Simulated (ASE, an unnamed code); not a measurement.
# Relaxing KH6C3NO5 (P2_1/c) (64 atoms)

How does KH6C3NO5 (P2_1/c) (64 atoms) relax, and what do bonds, charges and levels look like afterwards?

Calculated with the unnamed code; Kohn-Sham DFT, LDA, PAW (set soft_2), plane waves.

### Step 1. Starting point

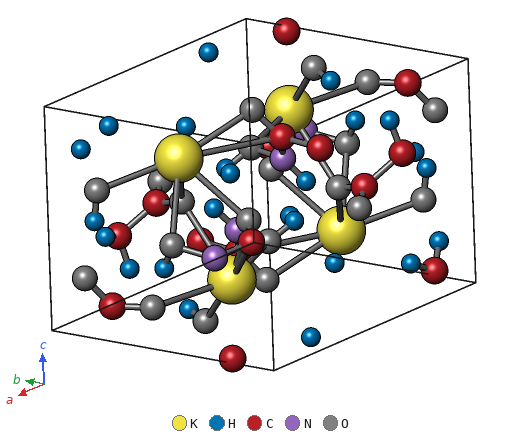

Start, viewed from a free direction; potassium yellow, hydrogen blue, carbon red, nitrogen purple, oxygen grey. Bonds to atoms that aren't drawn are left out. Some periodic images of atoms are drawn too.

The cell holds 64 atoms: 4 K, 24 H, 12 C, 4 N and 20 O. Its edges and angles: a = 7.457 Å, b = 13.002 Å, c = 6.816 Å, α = 90.0°, β = 105.4°, γ = 90.0°. It derives from KH6C3NO5 (P2_1/c), repeated 1×1×1. KH6C3NO5, space group P2_1/c, structure from the Crystallography Open Database, 1 x 1 x 1 conventional cells; every coordinate displaced by a Gaussian of 0.01 Å; bonds to H set to neutron lengths (C-H 1.089, N-H 1.015, O-H 0.983, B-H 1.19 Å) where the listed ones are shorter.

Limits known from the start: The functional has no dispersion term, which matters for the binding between molecules or layers, where LDA binds through overlap of densities alone.

### Step 2. Single point at the start

The forces at the start show how far the geometry lies from a minimum of this functional.

Contents of input.yaml:

```yaml
crystal:
  lattice:
    - [7.457, 0.0, 0.0]
    - [0.0, 13.002, 0.0]
    - [-1.81118, 0.0, 6.57096]
  atoms:
    - { symbol: K, position: [0.50144, 0.63936, 0.09526] }
    - { symbol: K, position: [0.49609, 0.14066, 0.40344] }
    - { symbol: K, position: [0.496, 0.35843, 0.90276] }
    - { symbol: K, position: [0.50348, 0.85926, 0.60005] }
    [... 54 atom lines left out ...]
    - { symbol: O, position: [0.53237, 0.06697, 0.8193] }
    - { symbol: O, position: [0.46438, 0.56664, 0.684] }
    - { symbol: O, position: [0.77266, 0.51362, 0.04042] }
    - { symbol: O, position: [0.2279, 0.01248, 0.4577] }
    - { symbol: O, position: [0.2299, 0.48713, 0.96217] }
    - { symbol: O, position: [0.76992, 0.98772, 0.53722] }
kpoints:
  mp_grid: { grid: [2, 1, 2] }
hamiltonian:
  xc: lda
scf:
  occupations: { method: fixed }
output:
  forces: true
  stress: true
  populations: intrinsic
  dos:
    method: { smearing: { sigma: 0.15 } }
    de: 0.1
    projected: { site_lists: { C: [C], H: [H], K: [K], "N": ["N"], O: [O] } }
  eigenvalues: true
```

Launch:

```
dft run input.yaml --threads 4 --pin off --max-ram 8192MiB --backend cpu --events-out ev --progress --plain --runs-dir out
```

Elapsed: 17 s, on 4 threads of Arm Neoverse V2, shared host; peak memory 2.2 GiB; 61 s of CPU time.

Numbers from this run:

* free energy: -21879.2154 eV
* free energy per atom: -341.8627 eV/atom
* SCF cycles: 10
* pressure: -2.085 GPa
* r.m.s. force component: 0.6048 eV/Å
* longest force: 2.296 eV/Å
* Fermi energy: 1.208 eV
* gap (highest filled to lowest empty level): 4.446 eV

The r.m.s. force component of 0.60 eV/Å and the pressure of -2.1 GPa set the starting point.

Neighbours are counted within 1.21 Å (H-O), 1.34 Å (H-C), 1.27 Å (H-N), 1.68 Å (O-C), 3.48 Å (O-K), 1.67 Å (O-N), 1.85 Å (C-C), 1.77 Å (C-N).

Length of the force by element and coordination:

| element | coordination | atoms | mean length of the force (eV/Å) | spread | least | most |
| --- | --- | --- | --- | --- | --- | --- |
| C | all | 12 | 1.28 | 0.525 | 0.520 | 2.25 |
| C | 3 | 8 | 1.12 | 0.528 | 0.520 | 2.25 |
| C | 4 | 4 | 1.60 | 0.349 | 1.27 | 2.18 |
| H | all | 24 | 0.722 | 0.357 | 0.153 | 1.65 |
| K | all | 4 | 0.109 | 0.0226 | 0.0806 | 0.142 |
| N | all | 4 | 1.54 | 0.572 | 0.620 | 2.08 |
| O | all | 20 | 0.895 | 0.487 | 0.220 | 2.30 |
| O | 1 | 4 | 0.505 | 0.181 | 0.220 | 0.720 |
| O | 3 | 8 | 0.698 | 0.173 | 0.446 | 0.987 |
| O | 4 | 8 | 1.29 | 0.526 | 0.544 | 2.30 |

### Step 3. Cell and atoms relaxed

The cell is relaxed with the atoms, since the starting lattice needn't suit this functional.

input.yaml, the sections that differ from step 2:

```yaml
output:
  forces: true
relax:
  f_tol: 0.03
  max_steps: 200
  cell: {}
# crystal, kpoints, hamiltonian, scf: as in step 2
```

The job ended after 98 s (4 threads; peak memory 2.1 GiB).

The steps of the relaxation:

| step | energy less that of the first step (eV) | largest force component (eV/Å) | pressure (GPa) | volume (Å³) |
| --- | --- | --- | --- | --- |
| 1 | 0.0000 | 2.2061 | -2.09 | 637.09 |
| 2 | -0.8867 | 1.3994 | 0.90 | 574.85 |
| 3 | -1.1699 | 1.0718 | -0.07 | 589.46 |
| 4 | -1.2262 | 0.3171 | 0.61 | 591.15 |
| 5 | -1.2734 | 0.2428 | -0.14 | 594.21 |
| 6 | -1.2851 | 0.1387 | -0.08 | 592.75 |
| 7 | -1.3007 | 0.0937 | -0.01 | 591.87 |
| 8 | -1.3033 | 0.0364 | 0.00 | 591.73 |
| 9 | -1.3049 | 0.0283 | 0.00 | 591.55 |
| 10 | -1.1321 | 0.0272 | -0.45 | 591.55 |
| 11 | -1.2029 | 0.0553 | 0.12 | 580.38 |
| 12 | -1.1914 | 0.0340 | 0.00 | 582.97 |
| 13 | -1.1914 | 0.0226 | 0.00 | 582.98 |
| 14 | -1.1450 | 0.0226 | -0.06 | 582.98 |
| 15 | -1.1528 | 0.0091 | 0.00 | 581.66 |
| 16 | -1.1450 | 0.0092 | 0.00 | 581.66 |

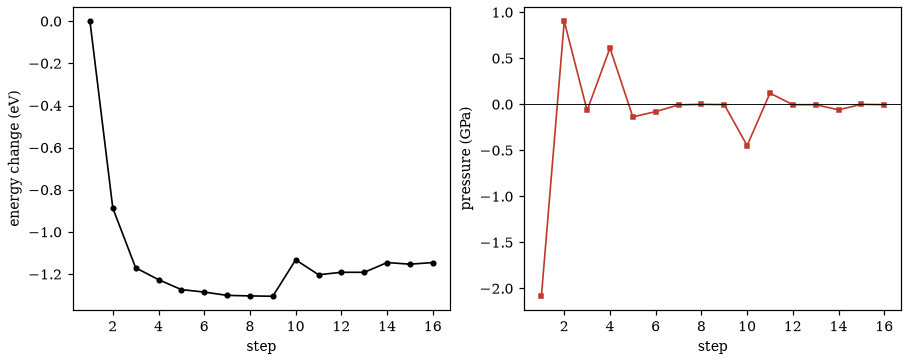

Energy and pressure along the relaxation.

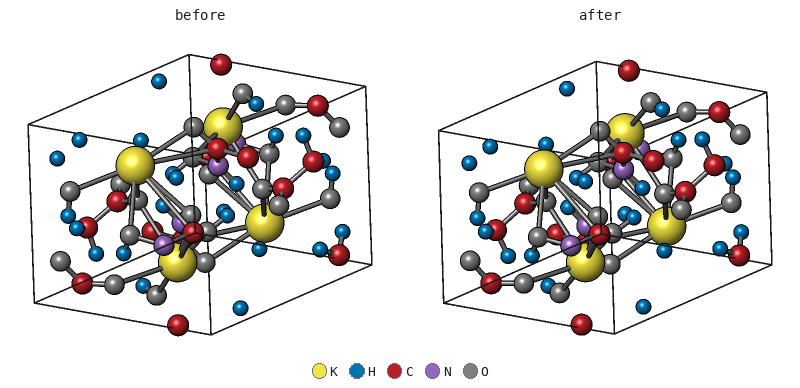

Before and after, at one scale. Bonds to atoms that aren't drawn are left out.

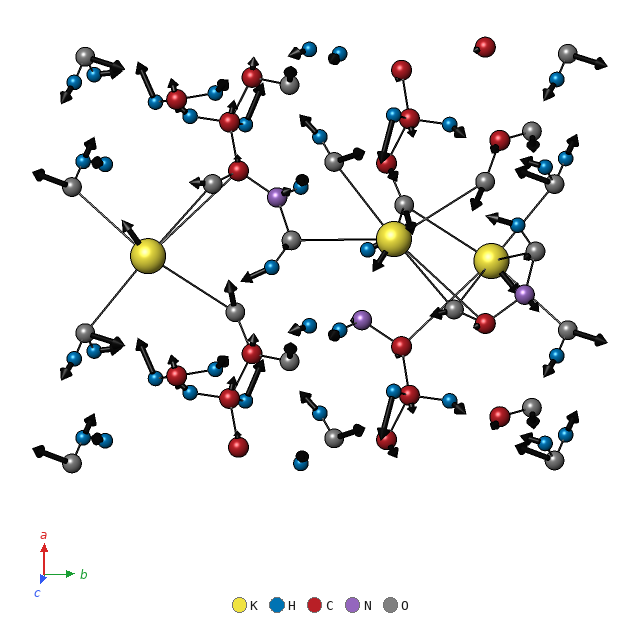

Displacements in the relaxation, exaggerated, measured against the changing cell; the longest in the cell stands for 0.18 Å. Drawn is a slice 4 Å thick, seen along the normal of the ab plane, with neighbouring cells across it. Bonds to atoms that aren't drawn are left out.

| cell as run | before | after | change |
| --- | --- | --- | --- |
| a (Å) | 7.457 | 7.310 | -2.0 % |
| b (Å) | 13.002 | 12.559 | -3.4 % |
| c (Å) | 6.816 | 6.589 | -3.3 % |
| β (°) | 105.41 | 105.94 | +0.5 % |
| volume (Å³/atom) | 9.95 | 9.09 | -8.7 % |

The atoms that moved most (Å, as changes of fractional coordinates times the final cell):

| atom | dx | dy | dz | length |
| --- | --- | --- | --- | --- |
| H12 | -0.152 | -0.047 | -0.074 | 0.175 |
| O64 | 0.037 | -0.115 | 0.123 | 0.172 |
| H9 | -0.145 | 0.060 | -0.052 | 0.165 |
| O63 | -0.038 | -0.108 | -0.119 | 0.165 |
| H10 | 0.128 | 0.061 | 0.064 | 0.156 |
| H11 | 0.122 | -0.051 | 0.081 | 0.155 |
| O62 | -0.032 | 0.116 | -0.090 | 0.150 |
| O61 | 0.022 | 0.102 | 0.102 | 0.146 |

The relaxation changed the energy by -17.9 meV/atom, and atoms moved by 0.091 Å r.m.s., 0.17 Å at most.

### Step 4. Structure statistics after relaxation

Bonds before and after, by the cutoffs listed below:

| pair | bonds before | bonds after | mean before (Å) | mean after (Å) | spread before (Å) | spread after (Å) |
| --- | --- | --- | --- | --- | --- | --- |
| H-O | 12 | 12 | 0.987 | 1.011 | 0.012 | 0.022 |
| H-C | 8 | 8 | 1.085 | 1.106 | 0.009 | 0.004 |
| H-N | 4 | 4 | 1.024 | 1.037 | 0.015 | 0.000 |
| O-C | 12 | 12 | 1.250 | 1.253 | 0.018 | 0.012 |
| O-K | 32 | 32 | 2.861 | 2.774 | 0.100 | 0.087 |
| O-N | 4 | 4 | 1.401 | 1.360 | 0.004 | 0.000 |
| C-C | 8 | 8 | 1.522 | 1.497 | 0.027 | 0.003 |
| C-N | 4 | 4 | 1.345 | 1.327 | 0.006 | 0.000 |

Density 2.00 g/cm³, 9.088 Å³ an atom.

g(r), total and by pair (bins of 0.2 Å):

| r (Å) | total | H-H | H-O | H-C | H-K | H-N | O-O |
| --- | --- | --- | --- | --- | --- | --- | --- |
| 0.90 | 0.95 | 0.00 | 4.05 | 0.00 | 0.00 | 0.00 | 0.00 |
| 1.10 | 1.57 | 0.00 | 1.83 | 5.10 | 0.00 | 9.20 | 0.00 |
| 1.30 | 1.35 | 0.00 | 0.00 | 0.00 | 0.00 | 0.00 | 0.00 |
| 1.50 | 0.79 | 1.29 | 0.83 | 0.00 | 0.00 | 0.00 | 0.00 |
| 1.70 | 0.61 | 1.02 | 1.98 | 0.00 | 0.00 | 0.00 | 0.00 |
| 1.90 | 0.12 | 0.00 | 0.00 | 0.00 | 0.00 | 2.60 | 0.00 |
| 2.10 | 0.61 | 0.00 | 0.45 | 3.60 | 0.00 | 0.00 | 0.00 |
| 2.30 | 1.01 | 1.81 | 0.00 | 1.21 | 0.00 | 0.00 | 0.94 |
| 2.50 | 1.06 | 2.48 | 1.54 | 0.99 | 0.00 | 1.51 | 0.70 |
| 2.70 | 1.15 | 1.06 | 0.78 | 1.75 | 0.00 | 1.30 | 1.94 |
| 2.90 | 0.99 | 0.96 | 1.62 | 0.00 | 0.00 | 0.00 | 0.54 |
| 3.10 | 1.35 | 0.50 | 2.40 | 1.60 | 2.93 | 0.98 | 1.22 |
| 3.30 | 1.16 | 0.59 | 0.89 | 0.87 | 3.51 | 0.93 | 1.68 |
| 3.50 | 0.69 | 1.06 | 0.48 | 0.78 | 1.57 | 0.78 | 0.56 |
| 3.70 | 1.03 | 0.81 | 0.71 | 0.48 | 0.71 | 1.47 | 1.01 |
| 3.90 | 0.94 | 0.54 | 0.76 | 1.04 | 1.91 | 1.25 | 1.83 |
| 4.10 | 1.08 | 1.74 | 1.28 | 1.15 | 0.58 | 1.18 | 0.69 |
| 4.30 | 1.07 | 1.84 | 0.31 | 1.58 | 0.00 | 0.54 | 1.01 |
| 4.50 | 0.97 | 0.23 | 1.04 | 1.29 | 1.45 | 0.94 | 0.79 |
| 4.70 | 0.82 | 0.88 | 0.69 | 1.46 | 0.44 | 1.31 | 0.22 |
| 4.90 | 0.90 | 0.53 | 1.13 | 0.40 | 1.22 | 0.41 | 0.79 |
| 5.10 | 1.00 | 0.81 | 1.19 | 0.74 | 1.12 | 0.72 | 1.15 |
| 5.30 | 0.97 | 1.14 | 1.11 | 0.69 | 1.04 | 1.39 | 1.16 |
| 5.50 | 1.07 | 0.59 | 1.28 | 0.95 | 1.92 | 0.96 | 1.84 |
| 5.70 | 1.14 | 1.23 | 1.18 | 0.99 | 0.89 | 1.77 | 1.01 |
| 5.90 | 1.06 | 0.74 | 1.26 | 1.02 | 1.12 | 1.39 | 0.86 |
| 6.10 | 0.91 | 1.26 | 0.94 | 0.77 | 0.77 | 1.04 | 1.05 |
| 6.30 | 1.05 | 1.17 | 0.87 | 0.97 | 0.50 | 1.23 | 0.93 |

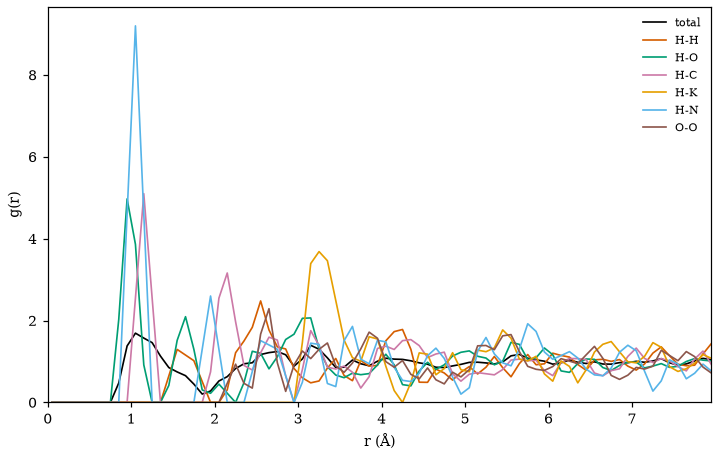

Pair distribution functions, lightly smoothed.

Bonds by pair of elements; cutoffs follow the first minimum of g(r), held within bounds set by covalent radii, and pairs that aren't listed don't count as bonded:

| pair A-B | cutoff (Å) | bonds | mean length (Å) | spread (Å) | shortest (Å) | B about A | A about B |
| --- | --- | --- | --- | --- | --- | --- | --- |
| H-O | 1.21 | 12 | 1.01 | 0.022 | 0.995 | 0.5 | 0.6 |
| H-C | 1.34 | 8 | 1.11 | 0.004 | 1.10 | 0.333 | 0.667 |
| H-N | 1.27 | 4 | 1.04 | 0 | 1.04 | 0.167 | 1 |
| O-C | 1.68 | 12 | 1.25 | 0.012 | 1.24 | 0.6 | 1 |
| O-K | 3.27 | 32 | 2.77 | 0.087 | 2.62 | 1.6 | 8 |
| O-N | 1.67 | 4 | 1.36 | 0 | 1.36 | 0.2 | 1 |
| C-C | 1.85 | 8 | 1.50 | 0.003 | 1.50 | 1.33 | 1.33 |
| C-N | 1.73 | 4 | 1.33 | 0 | 1.33 | 0.333 | 1 |

How many atoms have how many bonded neighbours:

| element | mean | 1 | 3 | 4 | 8 |
| --- | --- | --- | --- | --- | --- |
| C | 3.33 | 0 | 8 | 4 | 0 |
| H | 1 | 24 | 0 | 0 | 0 |
| K | 8 | 0 | 0 | 0 | 4 |
| N | 3 | 0 | 4 | 0 | 0 |
| O | 3 | 4 | 8 | 8 | 0 |

Bond angles, per cent of each kind in bins of 5°:

| angle (°) | O-K-O | H-O-K | C-C-H | K-O-K | C-O-K |
| --- | --- | --- | --- | --- | --- |
| 55–60 | 3.6 | 0.0 | 0.0 | 0.0 | 0.0 |
| 60–65 | 7.1 | 0.0 | 0.0 | 0.0 | 0.0 |
| 65–70 | 7.1 | 0.0 | 0.0 | 0.0 | 0.0 |
| 70–75 | 10.7 | 0.0 | 0.0 | 0.0 | 0.0 |
| 75–80 | 7.1 | 0.0 | 0.0 | 25.0 | 0.0 |
| 80–85 | 3.6 | 0.0 | 0.0 | 25.0 | 0.0 |
| 85–90 | 10.7 | 0.0 | 0.0 | 0.0 | 0.0 |
| 90–95 | 3.6 | 0.0 | 0.0 | 0.0 | 0.0 |
| 95–100 | 7.1 | 0.0 | 0.0 | 0.0 | 0.0 |
| 100–105 | 3.6 | 33.3 | 0.0 | 25.0 | 0.0 |
| 105–110 | 3.6 | 16.7 | 75.0 | 25.0 | 25.0 |
| 110–115 | 0.0 | 16.7 | 25.0 | 0.0 | 25.0 |
| 115–120 | 3.6 | 0.0 | 0.0 | 0.0 | 25.0 |
| 120–125 | 0.0 | 0.0 | 0.0 | 0.0 | 0.0 |
| 125–130 | 3.6 | 0.0 | 0.0 | 0.0 | 0.0 |
| 130–135 | 3.6 | 16.7 | 0.0 | 0.0 | 0.0 |
| 135–140 | 0.0 | 16.7 | 0.0 | 0.0 | 25.0 |
| 140–145 | 7.1 | 0.0 | 0.0 | 0.0 | 0.0 |
| 145–150 | 7.1 | 0.0 | 0.0 | 0.0 | 0.0 |
| 150–155 | 3.6 | 0.0 | 0.0 | 0.0 | 0.0 |
| 155–160 | 0.0 | 0.0 | 0.0 | 0.0 | 0.0 |
| 160–165 | 3.6 | 0.0 | 0.0 | 0.0 | 0.0 |

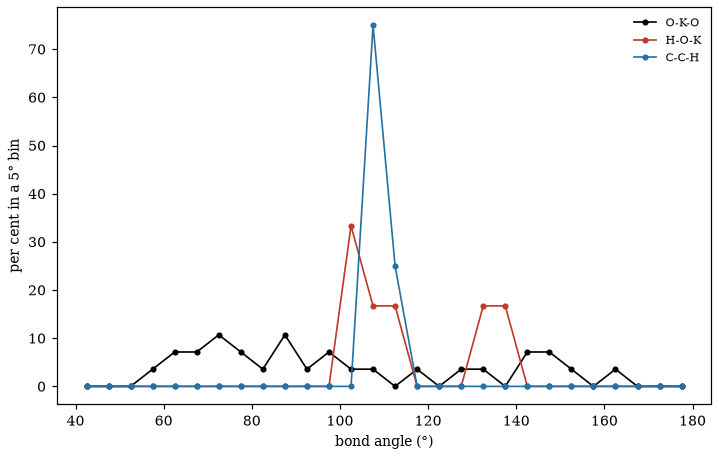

Distributions of the most common bond angles.

Bond angles (no mean is given where the spread exceeds 20°):

| angle | count | mean (°) | spread (°) |
| --- | --- | --- | --- |
| O-K-O | 112 | - | - |
| H-O-K | 24 | 116 | 14.1 |
| C-C-H | 16 | 109 | 2.3 |
| K-O-K | 16 | 93.3 | 11.8 |
| C-O-K | 16 | 117 | 10.8 |

Bond length by coordination (bonds to H left out):

| element | coordination | atoms | mean bond length (Å) |
| --- | --- | --- | --- |
| C | 3 | 8 | 1.35 |
| C | 4 | 4 | 1.50 |
| O | 1 | 4 | 1.27 |
| O | 3 | 8 | 2.26 |
| O | 4 | 8 | 2.50 |

Counting bonds as in the table, 67 % of C atoms have 3, all H atoms have 1, all K atoms have 8 and all N atoms have 3 bonded neighbours.

(Part 1 of 2 ends here.)

[Logs are printed without paths, hosts, clocks, repeated set-up lines and the standing remarks that a program may print on its own settings, such as how far it seeks lower states.]

[Hosts, paths, dates, database ids (printed as entryN), source tags and the programs' standing remarks are cut or masked in the printed files.]
